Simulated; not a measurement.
## CoSi2: single-point calculation

- system: CoSi2 (Fm-3m, 3 atoms in the cell)
- method: DFT, LDA, PAW with the program's default frozen-core files, scalar-relativistic, spin-polarised

The structure derives from an entry of the Crystallography Open Database. It belongs to a series of runs on one base structure; here: collinear moments without spin-orbit coupling, PAW files.

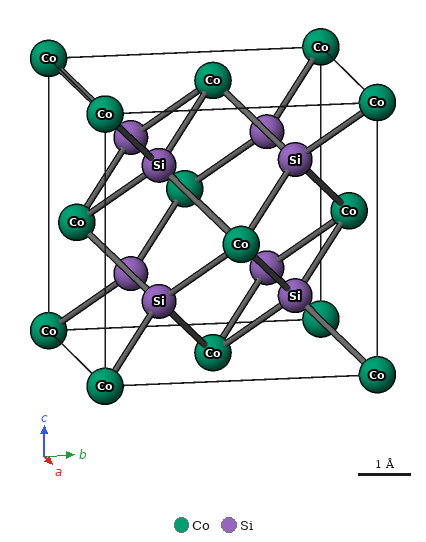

*The input geometry (ball-and-stick view of the cell 4 times as large as that of the calculation, set on its symmetry axes, seen slightly off an axis). An atom can appear more than once, as a periodic image.*

Near neighbours in the periodic cell (some may lie outside the picture): Co has 8 Si at 2.32 Å; Si has 4 Co at 2.32 Å.

## The input
```yaml
crystal:
  lattice:
    - [0.0, 2.678, 2.678]
    - [2.678, 0.0, 2.678]
    - [2.678, 2.678, 0.0]
  atoms:
    - { symbol: Co, position: [0.0, 0.0, 0.0], spin: 2.0 }
    - { symbol: Si, position: [0.25, 0.25, 0.25] }
    - { symbol: Si, position: [0.75, 0.75, 0.75] }
magnetization:
  spin_polarized: true
kpoints:
  mp_grid: { grid: [10, 10, 10] }
scf:
  occupations: { method: fermi_dirac, width: 0.025 }
  lower_state_search: "off"
hamiltonian:
  xc: lda
  pseudopotentials: { kind: paw }
output:
  forces: true
  stress: true
  eigenvalues: true
```

Machine: 2 threads of Arm Neoverse V2, 24 GiB of memory available, shared host.

Run as:
```bash
dft run input.yaml --threads 2 --pin off --max-ram 6144MiB --backend cpu --events-out ev --progress --plain --runs-dir out
```

## The program's output
```
Engine: dft, aarch64-unknown-linux-gnu
Pseudopotentials: kind: paw
Pseudopotential: Co, paw, valence charge 17, recommended cutoff 420 eV (normal), Co.paw
Pseudopotential: Si, paw, valence charge 4, recommended cutoff 420 eV (normal), Si.paw
Functional definition: SPW92
  exchange = slater_x
  correlation = pw_c
Crystal: 3 atoms, lattice volume = 38.412 Å³
Basis set: ecut = 420 eV, 749 PW (Γ)
Bands: 18, of which v1, the nominal top of the filled ones, is band 13 counted from 1 (12 counted from 0)
Symmetry: 48 space group operations
Space group: Fm-3m (ITA 225), of the structure as read, at distance tolerance 3.4e-5 Å
Magnetic group: BNS 225.116 (UNI 1618), of the structure as read, at distance tolerance 3.4e-5 Å
k-points: 47 of 1000
Non-local potential: Co, projectors of the file, l = 0: 3, l = 1: 2, l = 2: 3, l = 3: 1
Non-local potential: Si, projectors of the file, l = 0: 2, l = 1: 2, l = 2: 2
PAW form: soft (Blöchl's): semilocal exchange-correlation on the pseudo side does not see the compensation charge
PAW frozen core: Co, regenerated for the run's functional, and the local potential with it (the file was generated under x = pbe(κ = 0.804, μ = 0.2195149727645171), c = pbe(β = 0.06672455060314922))
PAW frozen core: Si, regenerated for the run's functional, and the local potential with it (the file was generated under x = pbe(κ = 0.804, μ = 0.2195149727645171), c = pbe(β = 0.06672455060314922))
PAW one-centre angular grid: Co, 590 points (default); XC on 64 Gauss nodes
PAW one-centre angular grid: Si, 110 points (default); XC on 64 Gauss nodes
Initial density: superposition of atomic densities (chi_scale 0.1, normalization cell)
Starting moments: Σ|m| = 2 μB on 1 of 3 sites
Initial wavefunctions: pseudopotential atomic-orbital guess
Functional: x = slater, c = lda
SCF iter   1: F=—  HF=-6282.572445 eV  |F-HF|=—  |Δ(HF+E_count)|=         —  Δρ=1.65e-1 (↑5.82e-2 ↓1.65e-1)  dr2=7.37e0  dr2_m=4.02e0  M=0.284 μB ∫|m|=0.529 μB  β_m=0.30  ethr=3.10e-3  ⟨swp⟩=6.2  Hψ=8753  notcnv=0
preconditioner: auto → none  [insulator: Δε(μ)=0.066 eV  Ē_g=9.463 eV  σ=0.025 eV  W_gap=0.55  n_scr=14 (ndim 8)  ℏωp=24.7 eV  f_vac=0.000  D(μ)=0.92/eV (n_scr^D=8)  ε∞_Penn≈7.8]
SCF iter   2: F=—  HF=-6283.508425 eV  |F-HF|=—  |Δ(HF+E_count)|=   9.36e-1  Δρ=1.96e-1 (↑1.96e-1 ↓8.19e-2)  dr2=1.87e1  dr2_m=1.26e0  M=0.585 μB ∫|m|=0.783 μB  β_m=0.30  ethr=3.10e-3  ⟨swp⟩=3.0  Hψ=4410  notcnv=0  defer=118
preconditioner: auto → Kerker (q_TF=auto, 2.540 Å⁻¹)  [metal: Δε(μ)=0.025 eV  Ē_g=8.724 eV  σ=0.025 eV  W_gap=0.24  n_scr=14 (ndim 8)  ℏωp=24.7 eV  f_vac=0.000  D(μ)=2.02/eV (n_scr^D=14)]
spin=Collinear: Kerker preconditioning applied to the charge; magnetization (m = ρ↑ − ρ↓) channel mixes plain (no charge-response kernel on spin).
SCF iter   3: F=—  HF=-6281.951475 eV  |F-HF|=—  |Δ(HF+E_count)|=    1.56e0  Δρ=7.58e-2 (↑5.64e-2 ↓7.58e-2)  dr2=1.05e0  dr2_m=1.43e0  M=0.259 μB ∫|m|=0.448 μB  β_m=0.30  ethr=3.10e-3  ⟨swp⟩=2.8  Hψ=4165  notcnv=0  defer=105
SCF iter   4: F=—  HF=-6281.779204 eV  |F-HF|=—  |Δ(HF+E_count)|=   1.72e-1  Δρ=5.89e-2 (↑5.89e-2 ↓3.17e-2)  dr2=3.70e-1  dr2_m=7.11e-1  M=0.261 μB ∫|m|=0.448 μB  β_m=0.30  ethr=3.10e-3  ⟨swp⟩=2.6  Hψ=3603  notcnv=0  defer=118
SCF iter   5: F=—  HF=-6281.782506 eV  |F-HF|=—  |Δ(HF+E_count)|=   3.30e-3  Δρ=3.90e-2 (↑3.90e-2 ↓3.81e-2)  dr2=1.59e-2  dr2_m=5.20e-1  M=0.194 μB ∫|m|=0.352 μB  β_m=0.30  ethr=1.48e-3  ⟨swp⟩=1.6  Hψ=1888  notcnv=0  defer=118
SCF iter   6: F=—  HF=-6281.812077 eV  |F-HF|=—  |Δ(HF+E_count)|=   2.96e-2  Δρ=3.26e-2 (↑3.26e-2 ↓3.26e-2)  dr2=8.38e-4  dr2_m=3.73e-1  M=0.130 μB ∫|m|=0.287 μB  β_m=0.30  ethr=6.37e-5  ⟨swp⟩=2.1  Hψ=3244  notcnv=0  defer=118
SCF iter   7: F=—  HF=-6281.834213 eV  |F-HF|=—  |Δ(HF+E_count)|=   2.21e-2  Δρ=2.94e-2 (↑2.50e-2 ↓2.94e-2)  dr2=7.20e-3  dr2_m=2.60e-1  M=0.084 μB ∫|m|=0.235 μB  β_m=0.30  ethr=3.35e-6  ⟨swp⟩=2.3  Hψ=2956  notcnv=0  defer=118
Mixer restart at iter 7: flushing history
spin-set hold released at iteration 7 (site moments contracting): the magnetisation degrees of freedom join the quasi-Newton model from the next iteration; the mixer history was flushed
SCF iter   8: F=—  HF=-6281.848710 eV  |F-HF|=—  |Δ(HF+E_count)|=   1.45e-2  Δρ=2.23e-2 (↑2.23e-2 ↓2.19e-2)  dr2=3.59e-4  dr2_m=1.72e-1  M=0.057 μB ∫|m|=0.195 μB  β_m=0.56  ethr=3.35e-6  ⟨swp⟩=1.6  Hψ=2401  notcnv=0  defer=117
SCF iter   9: F=—  HF=-6281.903777 eV  |F-HF|=—  |Δ(HF+E_count)|=   5.51e-2  Δρ=2.09e-2 (↑1.22e-2 ↓2.09e-2)  dr2=2.76e-1  dr2_m=6.73e-3  M=0.006 μB ∫|m|=0.049 μB  β_m=0.44  ethr=1.44e-6  ⟨swp⟩=3.6  Hψ=4317  notcnv=0  defer=118
SCF iter  10: F=—  HF=-6281.875758 eV  |F-HF|=—  |Δ(HF+E_count)|=   2.80e-2  Δρ=2.66e-3 (↑1.62e-3 ↓2.66e-3)  dr2=3.75e-3  dr2_m=4.95e-4  M=-0.006 μB ∫|m|=0.008 μB  β_m=0.67  ethr=1.44e-6  ⟨swp⟩=3.7  Hψ=4804  notcnv=0  defer=119
SCF iter  11: F=—  HF=-6281.876011 eV  |F-HF|=—  |Δ(HF+E_count)|=   2.52e-4  Δρ=1.57e-3 (↑1.57e-3 ↓1.05e-3)  dr2=1.74e-3  dr2_m=5.90e-5  M=-0.001 μB ∫|m|=0.008 μB  β_m=0.82  ethr=1.44e-6  ⟨swp⟩=1.1  Hψ=1949  notcnv=0  defer=117
SCF iter  12: F=—  HF=-6281.875922 eV  |F-HF|=—  |Δ(HF+E_count)|=   8.92e-5  Δρ=2.27e-4 (↑2.13e-4 ↓2.27e-4)  dr2=4.73e-5  dr2_m=5.63e-7  M=-0.000 μB ∫|m|=0.001 μB  β_m=0.91  ethr=1.44e-6  ⟨swp⟩=2.3  Hψ=2447  notcnv=0  defer=117
SCF iter  13: F=—  HF=-6281.875922 eV  |F-HF|=—  |Δ(HF+E_count)|=   9.08e-8  Δρ=1.58e-4 (↑1.02e-4 ↓1.58e-4)  dr2=1.80e-5  dr2_m=2.83e-7  M=0.000 μB ∫|m|=0.000 μB  β_m=0.86  ethr=1.89e-7  ⟨swp⟩=1.0  Hψ=1575  notcnv=0  defer=117
iter 14 did not close the SCF: its close was put off for a magnetic moment that had not settled (scf_convergence_deferred on its scf_iter line)
SCF iter  14: F=-6281.875920 eV  HF=-6281.875920 eV  |F-HF|=1.63e-8  |Δ(HF+E_count)|=   1.81e-6  Δρ=4.53e-6 (↑4.53e-6 ↓3.78e-6)  dr2=4.34e-8  dr2_m=6.03e-10  M=-0.000 μB ∫|m|=0.000 μB  β_m=0.93  ethr=4.00e-10  ⟨swp⟩=9.3  Hψ=8567  notcnv=0
iter 15 did not close the SCF: its close was put off for a magnetic moment that had not settled (scf_convergence_deferred on its scf_iter line)
SCF iter  15: F=-6281.875920 eV  HF=-6281.875920 eV  |F-HF|=5.17e-9  |Δ(HF+E_count)|=   2.96e-9  Δρ=2.96e-6 (↑2.44e-6 ↓2.96e-6)  dr2=1.07e-8  dr2_m=8.05e-11  M=0.000 μB ∫|m|=0.000 μB  β_m=0.96  ethr=1.74e-10  ⟨swp⟩=1.8  Hψ=4811  notcnv=0
iter 16 did not close the SCF: its close was put off for a magnetic moment that had not settled (scf_convergence_deferred on its scf_iter line)
SCF iter  16: F=-6281.875920 eV  HF=-6281.875920 eV  |F-HF|=1.00e-11  |Δ(HF+E_count)|=  7.77e-10  Δρ=4.21e-7 (↑4.21e-7 ↓2.64e-7)  dr2=6.82e-11  dr2_m=3.12e-11  M=0.000 μB ∫|m|=0.000 μB  β_m=0.98  ethr=4.26e-11  ⟨swp⟩=2.0  Hψ=4463  notcnv=0
SCF iter  17: F=-6281.875920 eV  HF=-6281.875920 eV  |F-HF|=1.82e-12  |Δ(HF+E_count)|=  1.27e-11  Δρ=2.66e-8 (↑2.66e-8 ↓2.41e-8)  dr2=6.10e-13  dr2_m=5.53e-14  M=0.000 μB ∫|m|=0.000 μB  ethr=1.00e-12  ⟨swp⟩=1.0  Hψ=3761  notcnv=0
WARN: the starting moments were not kept: the SCF closed with an absolute magnetisation of 1.2e-7 μB, where they sum to 2 μB in size (1 site). That is at most 0.1 of that sum. Measured as dr2_m measures the in/out step, that magnetisation stands 2.7e-15 eV from none, at or under the dr2_threshold of 1.0e-7 eV: it is no larger than a step whose dr2_m would equal this threshold. The system may hold no moment; this SCF shows only that its start led to no more than that. To try another start: raise the starting moments (crystal.atoms[].spin, magnetization.per_species, magnetization.initial_magnetization, or on a non-collinear deck that types none of these the spinor_matrix: blocks that start its atoms; where the total moment is fixed, keep their sum and leave initial_magnetization as it is; typed ones take the place of any that the run laid by itself, positive ones on a crystal's lanthanoids without a Hubbard term where scf.initial_density.shell_occupations: [] is typed) or, if the notice of its spin-set hold's release reads "site moments contracting" or "site moments show no strong build", lengthen the hold (scf.mixing.spin_hold: { on: { confirm: 4 } }). Each may lead to a state that holds a moment. A second SCF, from the converged charge density, with the starting moments and any scf.initial_density.shell_occupations laid on it anew, would have followed, and was not run: the deck does not ask for one (magnetization.retry_lost_moments is false, the default). To let it run, set magnetization.retry_lost_moments: true and run the deck again, where that key's refused combinations let it; where memory then withholds it, that run's warning says so.
SCF 1 converged in 17 iterations: F = -6281.875920 eV  dr2 = 6.10e-13
  greatest PAW one-centre occupation: 1.001 electrons in one spin orbital (limit 2), on the Co atom at site 0 (counted from 0), in its partial waves of l = 1
```

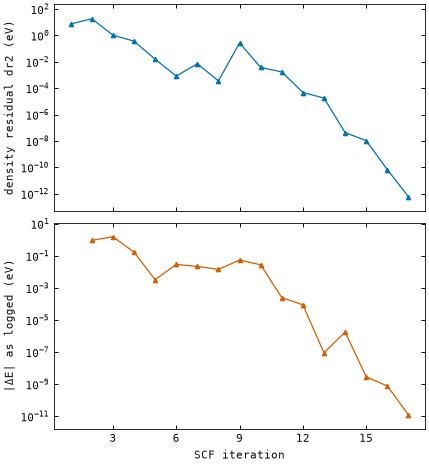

*Convergence of the self-consistent field: density residual dr2 and size of the energy change against the SCF iteration.*

The residual falls unevenly and jumps up by a factor of two or more 3 times on the way down.

```
SCF converged after 17 iterations
Magnetization: 0.0000 μB (12.5000 up, 12.5000 down)
Absolute magnetization: 0.0000 μB (∫|ρ↑−ρ↓|, with the PAW one-centre terms)
Spin contamination: 0.0000 ħ² per cell (⟨S²⟩ above its minimum at these occupations)
Per-site moments (μB) at R_I (Å): [(4.438947094170699e-8, 0.9566766129255746), (-8.43207553112559e-9, 0.9566766129255748), (-8.432075572023051e-9, 0.9566766129255746)]
Free energy (F): -6281.875920 eV
Harris-Foulkes:  -6281.875920 eV  (|F-HF|=1.82e-12)
Internal energy: -6281.874616 eV  (E = F + TS)
E sigma→0 (E₀):  -6281.875268 eV
Entropy (-TS):   -0.001303 eV (-0.434 meV/atom)
Fermi energy:    12.611459 eV
--- Per-component energies (eV) ---
  E_band       = -287.143463
  E_kinetic    = 548.018978
  E_local      = -4105.589617  (includes V_loc(G=0)·N_el)
  E_nonlocal   = 509.364932
  E_hartree    = 1782.384447
  E_xc         = -272.164820
  E_vxc        = -305.505086  (∫ρ·V_xc dr)
  E_paw        = -2425.989104  (= ΣΔE_a)
  E_vpaw       = -498.201672  (= ΣTr[D̂ρ^β])
  E_aug_tail   = 0.000094  (compensation charges beyond the density's cutoff)
  E_ewald      = -2318.486437
  E_core_change = 0.586912  (= ΣΔE_core)
  E_smearing   = -0.001303  (= −TS)
  E_closure    = 0.000000  (closes the sum)
  Σ components = -6281.875920   (vs F -6281.875920, Δ=0.00e0)
--- Forces (eV/Å), atoms counted from 1 ---
  atom   1  Co    -0.00000000    -0.00000000     0.00000000
  atom   2  Si     0.00000000     0.00000000     0.00000000
  atom   3  Si     0.00000000    -0.00000000     0.00000000
  max |Σ_I F_I| component: 3.70e-17 eV/Å
--- Stress (GPa, compression-positive) ---
       -8.538503       0.000000      -0.000000
        0.000000      -8.538503      -0.000000
       -0.000000      -0.000000      -8.538503
  P = ⅓ Tr σ = -8.5385 GPa (-85.385 kbar)
--- Band table (eV; the first three rows and the last of 94) ---
  k-point 0 ↑: bands = ["-81.3617", "-45.0901", "-45.0901", "-45.0901", "-0.4761", "8.5165", "8.5165", "8.5165", "10.7055", "10.7055", "13.2658", "16.0461", "16.0461", "16.0461", "16.0623", "16.0623", "16.0623", "18.2380"]
  k-point 1 ↑: bands = ["-81.3617", "-45.0904", "-45.0902", "-45.0902", "-0.3244", "8.1469", "8.5704", "8.5704", "10.6612", "10.6612", "13.3548", "14.4165", "15.1556", "15.1556", "16.9429", "16.9429", "17.8349", "17.8820"]
  k-point 2 ↑: bands = ["-81.3617", "-45.0910", "-45.0903", "-45.0903", "0.1266", "7.2033", "8.7120", "8.7120", "10.5794", "10.5794", "12.3290", "14.2684", "14.2684", "14.5051", "16.7831", "16.7831", "17.4032", "18.5963"]
  k-point 46 ↓: bands = ["-81.3617", "-45.0921", "-45.0916", "-45.0911", "4.2004", "4.9008", "6.1957", "7.1152", "10.0674", "10.4381", "10.6133", "11.1512", "11.8833", "15.4613", "17.1739", "17.6276", "20.1702", "21.9894"]
```

## Summary

```csv
quantity,value
outcome,converged
space group (tolerance 0.01 Å),Fm-3m (225)
electrons treated,25
free energy,−6281.8759 eV
Fermi energy,12.611 eV
net moment of the cell,0.00 μB
integrated absolute moment,0.00 μB
pressure,−8.54 GPa
largest force (length of the vector),under 0.001 eV/Å
wall time,3.4 s (CPU time 6.3 s)
peak memory,0.33 GiB
```

Warnings of the run: some starting moments were not kept. The cell is under a tension of 8.5 GPa at this level, so it is not at its equilibrium volume.
